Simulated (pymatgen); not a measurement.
# KSb₄F₁₃ seen with X-rays and with neutrons

KSb₄F₁₃ in the tetragonal space group I4/m, with a = 9.636 Å and c = 6.365 Å. The two patterns below are simulations from the same structure, for Mo Kα radiation (0.7107 Å) and neutrons of 1.622 Å (without magnetic scattering). The axis d doesn’t depend on the wavelength, so lines of the same planes stand at the same place.

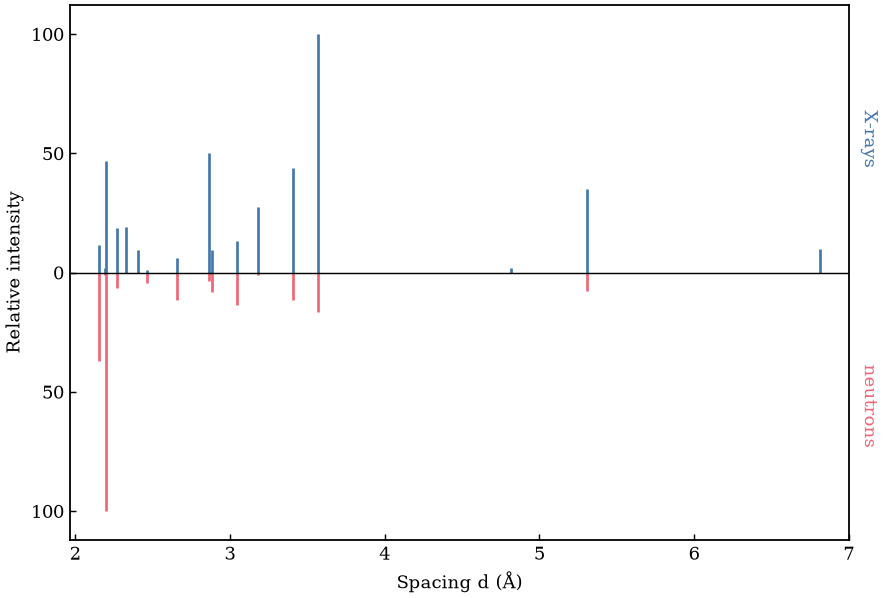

In the range that both cover, (121) (d = 3.568 Å) is the strongest line with X-rays and (312) (d = 2.201 Å) with neutrons. (312) goes from 47 % with X-rays to 100 % with neutrons. (121) goes from 100 % with X-rays to 17 % with neutrons. X-rays scatter from electrons, so Sb with 51 of them outweighs F with 9, and the atoms' scattering falls off towards small d. Neutrons scatter from nuclei, without such a fall-off, and with scattering lengths that have nothing to do with the number of electrons: 5.6 fm for Sb, 3.7 fm for K and 5.7 fm for F. The X-ray pattern was computed with the atoms at rest, the neutron pattern with B factors of 1.0 to 1.8 Å². Both patterns are scaled to their strongest line in the range shown; lines under about 0.5 % are missing.

Run times and hardware (pymatgen, KSb4F13), all on 1 thread of Arm Neoverse V1, shared host:

| run | wall time |
| --- | --- |
| X-ray powder pattern | 1.4 s |
| neutron powder pattern | 1.4 s |
